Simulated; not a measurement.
**Run report: WP2, single-point calculation**

WP2 (C2/m, 6 atoms in the cell), computed with DFT, PBE, PAW, plane waves, scalar-relativistic, spin-polarised.

The structure derives from an entry of the Crystallography Open Database. It belongs to a series of runs on one base structure; here: parallel moments, broyden, density mixing alone. Figures and captions count atoms from 1; the log counts them from 0 in places.

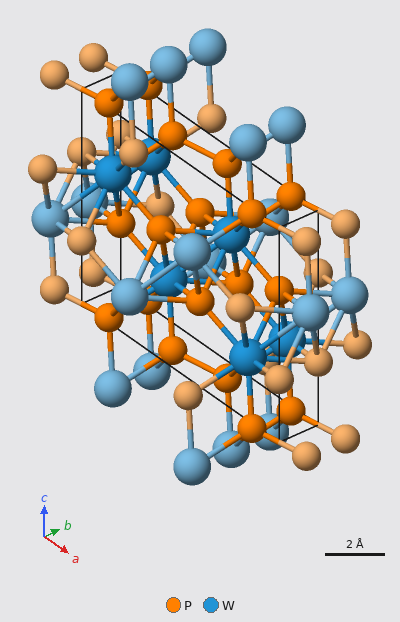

**Figure 1.** The input geometry (ball-and-stick view of the cell 2 times as large as that of the calculation, set on its symmetry axes, seen slightly off an axis; neighbours outside the cell are drawn fainter).

**Input**
```yaml
crystal:
  lattice:
    - [4.25, -1.584, 0.0]
    - [4.25, 1.584, 0.0]
    - [-3.66134, 0.0, 6.50659]
  atoms:
    - { symbol: P, position: [0.138, 0.138, 0.0241] }
    - { symbol: P, position: [0.862, 0.862, 0.9759] }
    - { symbol: P, position: [0.5988, 0.5988, 0.3968] }
    - { symbol: P, position: [0.4012, 0.4012, 0.6032] }
    - { symbol: W, position: [0.8418, 0.8418, 0.2935], spin: 1.0 }
    - { symbol: W, position: [0.1582, 0.1582, 0.7065], spin: 1.0 }
magnetization:
  spin_polarized: true
hamiltonian:
  xc: pbe
  pseudopotentials: { kind: paw }
basis:
  ecutwfc: 420
kpoints:
  mp_grid: { grid: [6, 6, 3] }
scf:
  occupations: { method: fermi_dirac, width: 0.02 }
  lower_state_search: "off"
  algorithm: density_mixing
  mixing: { algorithm: broyden, beta: 0.3 }
output:
  forces: true
  stress: true
```

Hardware: 2 threads of an Arm (aarch64) CPU, shared host.

**What the program printed**
```
Engine: dft, aarch64-unknown-linux-gnu
Pseudopotentials: kind: paw
Pseudopotential: P, paw, valence charge 5, recommended cutoff 420 eV (normal), P.paw
Pseudopotential: W, paw, valence charge 14, recommended cutoff 420 eV (normal), W.paw
Functional definition: PBE
  parameter kappa = 0.804
  parameter beta = 0.06672455060314922
  exchange = pbe_x(kappa = kappa, mu = beta*pi^2/3)
  correlation = pbe_c(beta = beta)
Crystal: 6 atoms, lattice volume = 87.605 Å³
Basis set: ecut = 420 eV, 1737 PW (Γ), exchange–correlation on 64×64×100 points (8 copies of the dense FFT grid, shifted against one another)
Bands: 31, of which v1, the nominal top of the filled ones, is band 24 counted from 1 (23 counted from 0)
Symmetry: 4 space group operations
Space group: C2/m (ITA 12), of the structure as read, at distance tolerance 4.4e-5 Å
Magnetic group: BNS 12.58 (UNI 65), of the structure as read, at distance tolerance 4.4e-5 Å
k-points: 34 of 108
Non-local potential: P, projectors of the file, l = 0: 2, l = 1: 2, l = 2: 2
Non-local potential: W, projectors of the file, l = 0: 3, l = 1: 2, l = 2: 2, l = 3: 1
PAW form: soft (Blöchl's): semilocal exchange-correlation on the pseudo side does not see the compensation charge
PAW one-centre angular grid: P, 110 points (default); XC on 64 Gauss nodes
PAW one-centre angular grid: W, 590 points (default); XC on 64 Gauss nodes
Initial density: superposition of atomic densities (chi_scale 0.1, normalization cell)
Starting moments: Σ|m| = 2 μB on 2 of 6 sites
Initial wavefunctions: pseudopotential atomic-orbital guess
Functional: x = pbe(κ = 0.804, μ = 0.2195149727645171), c = pbe(β = 0.06672455060314922)
SCF iter   1: F=—  HF=-23794.838628 eV  |F-HF|=—  |Δ(HF+E_count)|=         —  Δρ=3.85e-2 (↑3.85e-2 ↓3.17e-2)  dr2=1.55e0  dr2_m=5.65e-1  M=0.278 μB ∫|m|=0.508 μB  β_m=0.30  ethr=3.10e-3  ⟨swp⟩=6.8  Hψ=10338  notcnv=0
preconditioner: auto → Kerker (q_TF=auto, 2.468 Å⁻¹)  [metal: Δε(μ)=0.009 eV  Ē_g=8.367 eV  σ=0.020 eV  W_gap=0.11  n_scr=20 (ndim 8)  ℏωp=22.4 eV  f_vac=0.000  D(μ)=1.63/eV (n_scr^D=6)]
spin=Collinear: Kerker preconditioning applied to the charge; magnetization (m = ρ↑ − ρ↓) channel mixes plain (no charge-response kernel on spin).
SCF iter   2: F=—  HF=-23794.780734 eV  |F-HF|=—  |Δ(HF+E_count)|=   5.79e-2  Δρ=2.81e-2 (↑2.81e-2 ↓2.46e-2)  dr2=9.79e-1  dr2_m=3.05e-1  M=0.211 μB ∫|m|=0.414 μB  β_m=0.30  ethr=3.10e-3  ⟨swp⟩=1.2  Hψ=2671  notcnv=0  defer=1  κ⁻¹=1.0e0(r=1)
SCF iter   3: F=—  HF=-23794.620041 eV  |F-HF|=—  |Δ(HF+E_count)|=   1.61e-1  Δρ=1.64e-2 (↑1.29e-2 ↓1.64e-2)  dr2=1.14e-1  dr2_m=1.64e-1  M=0.160 μB ∫|m|=0.339 μB  β_m=0.30  ethr=2.04e-3  ⟨swp⟩=2.9  Hψ=3769  notcnv=0  defer=33  κ⁻¹=1.0e-2(r=2)
SCF iter   4: F=—  HF=-23794.630298 eV  |F-HF|=—  |Δ(HF+E_count)|=   1.03e-2  Δρ=1.06e-2 (↑1.04e-2 ↓1.06e-2)  dr2=1.22e-2  dr2_m=8.68e-2  M=0.150 μB ∫|m|=0.288 μB  β_m=0.30  ethr=2.37e-4  ⟨swp⟩=2.3  Hψ=3024  notcnv=0  defer=112  κ⁻¹=4.1e-4(r=3)
SCF iter   5: F=—  HF=-23794.645764 eV  |F-HF|=—  |Δ(HF+E_count)|=   1.55e-2  Δρ=7.84e-3 (↑7.84e-3 ↓7.75e-3)  dr2=4.21e-3  dr2_m=4.75e-2  M=0.128 μB ∫|m|=0.242 μB  β_m=0.30  ethr=2.54e-5  ⟨swp⟩=2.5  Hψ=3213  notcnv=0  defer=112  κ⁻¹=1.6e-4(r=4)
SCF iter   6: F=—  HF=-23794.654580 eV  |F-HF|=—  |Δ(HF+E_count)|=   8.82e-3  Δρ=5.81e-3 (↑5.81e-3 ↓5.70e-3)  dr2=2.04e-4  dr2_m=2.65e-2  M=0.107 μB ∫|m|=0.201 μB  β_m=0.30  ethr=8.77e-6  ⟨swp⟩=2.0  Hψ=3335  notcnv=0  defer=112  κ⁻¹=9.4e-6(r=5)
SCF iter   7: F=—  HF=-23794.659666 eV  |F-HF|=—  |Δ(HF+E_count)|=   5.09e-3  Δρ=4.37e-3 (↑4.24e-3 ↓4.37e-3)  dr2=5.96e-5  dr2_m=1.49e-2  M=0.091 μB ∫|m|=0.169 μB  β_m=0.40  ethr=4.25e-7  ⟨swp⟩=2.0  Hψ=3592  notcnv=0  defer=112
Mixer restart at iter 7: flushing history
spin-set hold released at iteration 7 (site moments contracting): the magnetisation degrees of freedom join the quasi-Newton model from the next iteration; the mixer history was flushed
SCF iter   8: F=—  HF=-23794.663415 eV  |F-HF|=—  |Δ(HF+E_count)|=   3.75e-3  Δρ=2.93e-3 (↑2.85e-3 ↓2.93e-3)  dr2=3.23e-5  dr2_m=6.71e-3  M=0.073 μB ∫|m|=0.133 μB  β_m=1.20  ethr=1.24e-7  ⟨swp⟩=2.8  Hψ=4314  notcnv=0  defer=112  κ⁻¹=1.0e0(r=1)
SCF iter   9: F=—  HF=-23794.667547 eV  |F-HF|=—  |Δ(HF+E_count)|=   4.13e-3  Δρ=2.97e-4 (↑2.97e-4 ↓2.68e-4)  dr2=9.92e-6  dr2_m=6.25e-5  M=0.017 μB ∫|m|=0.027 μB  β_m=0.61  ethr=6.73e-8  ⟨swp⟩=3.0  Hψ=4921  notcnv=0  defer=110  κ⁻¹=3.8e-3(r=2)
SCF iter  10: F=—  HF=-23794.667722 eV  |F-HF|=—  |Δ(HF+E_count)|=   1.74e-4  Δρ=6.17e-5 (↑6.17e-5 ↓5.82e-5)  dr2=4.25e-6  dr2_m=2.10e-6  M=0.005 μB ∫|m|=0.007 μB  β_m=1.20  ethr=2.07e-8  ⟨swp⟩=3.2  Hψ=4518  notcnv=0  defer=109  κ⁻¹=3.9e-4(r=3)
SCF iter  11: F=—  HF=-23794.667775 eV  |F-HF|=—  |Δ(HF+E_count)|=   5.35e-5  Δρ=1.82e-5 (↑1.68e-5 ↓1.82e-5)  dr2=1.25e-6  dr2_m=5.55e-8  M=0.001 μB ∫|m|=0.002 μB  β_m=1.20  ethr=8.86e-9  ⟨swp⟩=2.0  Hψ=3633  notcnv=0  defer=109  κ⁻¹=2.8e-5(r=4)
SCF iter  12: F=—  HF=-23794.667785 eV  |F-HF|=—  |Δ(HF+E_count)|=   9.65e-6  Δρ=1.08e-5 (↑1.08e-5 ↓9.04e-6)  dr2=3.52e-7  dr2_m=3.70e-8  M=-0.000 μB ∫|m|=0.000 μB  β_m=0.67  ethr=2.61e-9  ⟨swp⟩=2.0  Hψ=3632  notcnv=0  defer=109  κ⁻¹=1.2e-5(r=5)
SCF iter  13: F=—  HF=-23794.667785 eV  |F-HF|=—  |Δ(HF+E_count)|=   2.58e-7  Δρ=7.06e-6 (↑6.97e-6 ↓7.06e-6)  dr2=6.43e-8  dr2_m=2.94e-8  M=-0.001 μB ∫|m|=0.001 μB  β_m=0.41  ethr=2.08e-10  ⟨swp⟩=4.0  Hψ=6710  notcnv=0  κ⁻¹=1.0e-6(r=6)
SCF iter  14: F=—  HF=-23794.667785 eV  |F-HF|=—  |Δ(HF+E_count)|=   4.69e-7  Δρ=2.46e-6 (↑2.36e-6 ↓2.46e-6)  dr2=9.28e-9  dr2_m=3.02e-9  M=-0.000 μB ∫|m|=0.000 μB  β_m=1.20  ethr=1.34e-10  ⟨swp⟩=4.0  Hψ=6683  notcnv=0  κ⁻¹=2.7e-8(r=7)
iter 15 did not close the SCF: its close was put off for a magnetic moment that had not settled (scf_convergence_deferred on its scf_iter line)
SCF iter  15: F=-23794.667785 eV  HF=-23794.667785 eV  |F-HF|=1.56e-8  |Δ(HF+E_count)|=   1.02e-7  Δρ=1.99e-6 (↑1.99e-6 ↓1.45e-6)  dr2=4.11e-9  dr2_m=1.90e-9  M=-0.000 μB ∫|m|=0.000 μB  β_m=0.30  ethr=1.93e-11  ⟨swp⟩=3.1  Hψ=5292  notcnv=0  κ⁻¹=8.0e-9(r=8)
iter 16 did not close the SCF: its close was put off for a magnetic moment that had not settled (scf_convergence_deferred on its scf_iter line)
SCF iter  16: F=-23794.667785 eV  HF=-23794.667785 eV  |F-HF|=5.46e-10  |Δ(HF+E_count)|=   1.97e-8  Δρ=5.18e-7 (↑5.18e-7 ↓4.47e-7)  dr2=4.26e-10  dr2_m=1.16e-10  M=0.000 μB ∫|m|=0.000 μB  β_m=0.70  ethr=8.56e-12  ⟨swp⟩=1.0  Hψ=6020  notcnv=0  κ⁻¹=4.0e-9(r=8)
SCF iter  17: F=-23794.667785 eV  HF=-23794.667785 eV  |F-HF|=3.73e-9  |Δ(HF+E_count)|=   3.05e-9  Δρ=2.52e-7 (↑1.88e-7 ↓2.52e-7)  dr2=4.26e-11  dr2_m=2.05e-11  M=0.000 μB ∫|m|=0.000 μB  ethr=1.00e-12  ⟨swp⟩=1.0  Hψ=5732  notcnv=0
WARN: the starting moments were not kept: the SCF closed with an absolute magnetisation of 2.1e-5 μB, where they sum to 2 μB in size (2 sites). That is at most 0.1 of that sum. Measured as dr2_m measures the in/out step, that magnetisation stands 5.0e-11 eV from none, at or under the dr2_threshold of 1.0e-7 eV: it is no larger than a step whose dr2_m would equal this threshold. The system may hold no moment; this SCF shows only that its start led to no more than that. To try another start: raise the starting moments (crystal.atoms[].spin, magnetization.per_species, magnetization.initial_magnetization, or on a non-collinear deck that types none of these the spinor_matrix: blocks that start its atoms; where the total moment is fixed, keep their sum and leave initial_magnetization as it is; typed ones take the place of any that the run laid by itself, positive ones on a crystal's lanthanoids without a Hubbard term where scf.initial_density.shell_occupations: [] is typed) or, if the notice of its spin-set hold's release reads "site moments contracting" or "site moments show no strong build", lengthen the hold (scf.mixing.spin_hold: { on: { confirm: 4 } }). Each may lead to a state that holds a moment. A second SCF, from the converged charge density, with the starting moments and any scf.initial_density.shell_occupations laid on it anew, would have followed, and was not run: the deck does not ask for one (magnetization.retry_lost_moments is false, the default). To let it run, set magnetization.retry_lost_moments: true and run the deck again, where that key's refused combinations let it; where memory then withholds it, that run's warning says so.
SCF 1 converged in 17 iterations: F = -23794.667785 eV  dr2 = 4.26e-11
  greatest PAW one-centre occupation: 1.000 electrons in one spin orbital (limit 2), on the W atom at site 5 (counted from 0), in its partial waves of l = 0
```

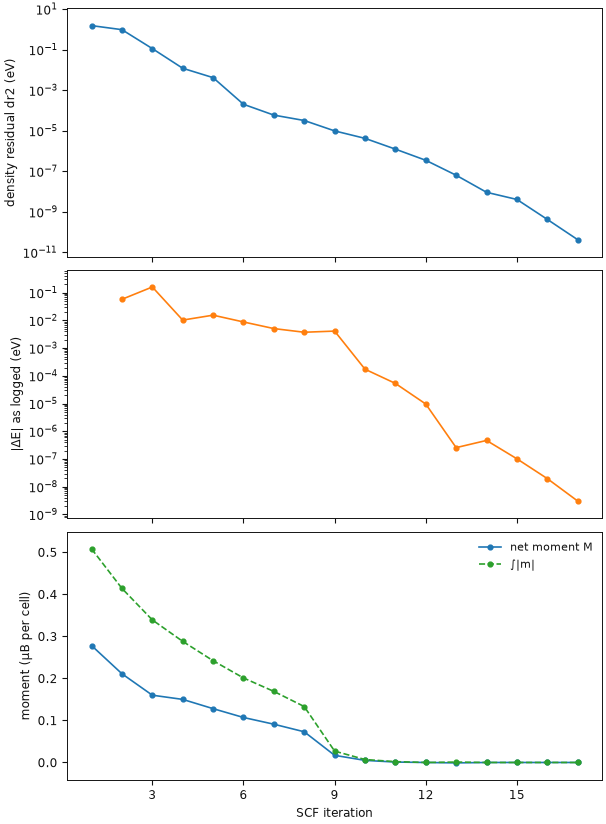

**Figure 2.** Convergence of the self-consistent field: density residual dr2, size of the energy change and magnetic moment against the SCF iteration. The residual falls at every step. The net moment goes from 0.3 to 0.0 μB per cell, and ∫|m| falls to zero.

```
this state was not tested for a lower state beside it, because the mixer in use, unlike msr1, does not test its closes by its own steps (another_mixer; see scf.mixing.algorithm and scf.lower_state_search)
SCF converged after 17 iterations
Magnetization: 0.0000 μB (24.0000 up, 24.0000 down)
Absolute magnetization: 0.0000 μB (∫|ρ↑−ρ↓|, with the PAW one-centre terms)
Spin contamination: 0.0000 ħ² per cell (⟨S²⟩ above its minimum at these occupations)
Per-site moments (μB) at R_I (Å): [(-1.8859379683334508e-7, 0.9042304719907224), (-1.8859379686525025e-7, 0.9042304719907224), (-2.4461092195243045e-7, 1.029059452134829), (-2.446109219645111e-7, 1.0290594521348289), (6.75072301481172e-6, 1.0147327697913013), (6.750723014827686e-6, 1.0147327697913011)]
Free energy (F): -23794.667785 eV
Harris-Foulkes:  -23794.667785 eV  (|F-HF|=3.73e-9)
Internal energy: -23794.664421 eV  (E = F + TS)
E sigma→0 (E₀):  -23794.666103 eV
Entropy (-TS):   -0.003365 eV (-0.561 meV/atom)
Fermi energy:    15.788110 eV
--- Per-component energies (eV) ---
  E_band       = -192.125827
  E_kinetic    = 1197.530257
  E_local      = -2136.987567  (includes V_loc(G=0)·N_el)
  E_nonlocal   = 134.267109
  E_hartree    = 812.134293
  E_xc         = -786.655237
  E_vxc        = -730.008008  (∫ρ·V_xc dr)
  E_paw        = -19402.865311  (= ΣΔE_a)
  E_vpaw       = -281.196072  (= ΣTr[D̂ρ^β])
  E_aug_tail   = -0.000102  (compensation charges beyond the density's cutoff)
  E_ewald      = -3612.087862
  E_smearing   = -0.003365  (= −TS)
  E_closure    = 0.000000  (closes the sum)
  Σ components = -23794.667785   (vs F -23794.667785, Δ=0.00e0)
--- Forces (eV/Å), atoms counted from 1 ---
  atom   1  P     -0.01457865    -0.00000000    -0.00398183
  atom   2  P      0.01457865     0.00000000     0.00398183
  atom   3  P      0.09205029    -0.00000000     0.12196328
  atom   4  P     -0.09205029     0.00000000    -0.12196328
  atom   5  W     -0.01407755    -0.00000000    -0.01146482
  atom   6  W      0.01407755     0.00000000     0.01146482
  max |Σ_I F_I| component: 1.73e-18 eV/Å
--- Stress (GPa, compression-positive) ---
        2.967347       0.000000       0.134008
        0.000000       3.223702       0.000000
        0.134008       0.000000       3.879644
  P = ⅓ Tr σ = 3.3569 GPa (33.569 kbar)
```

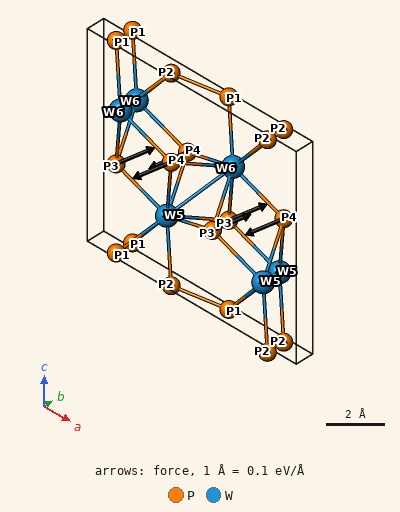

**Figure 3.** Forces on the atoms as black arrows (ball-and-stick view of the cell 2 times as large as that of the calculation, set on its symmetry axes, seen slightly off an axis; atoms are numbered from 1 in the order of the input). The largest act on P3, P4 (0.15 eV/Å). The geometry is not a stationary point of this energy.

**Key numbers**

| quantity | value |
| --- | --- |
| outcome | converged |
| space group (tolerance 0.01 Å) | C2/m (12) |
| electrons treated | 48 |
| free energy | −23794.6678 eV |
| Fermi energy | 15.788 eV |
| net moment of the cell | 0.00 μB |
| integrated absolute moment | 0.00 μB |
| pressure | 3.36 GPa |
| largest force (length of the vector) | 0.153 eV/Å |
| wall time | 7.9 s (CPU time 15 s) |
| peak memory | 0.44 GiB |

**Notes**

The program warns: some starting moments were not kept; the state was not tested for a lower one. Spin–orbit coupling is left out, which matters for W.
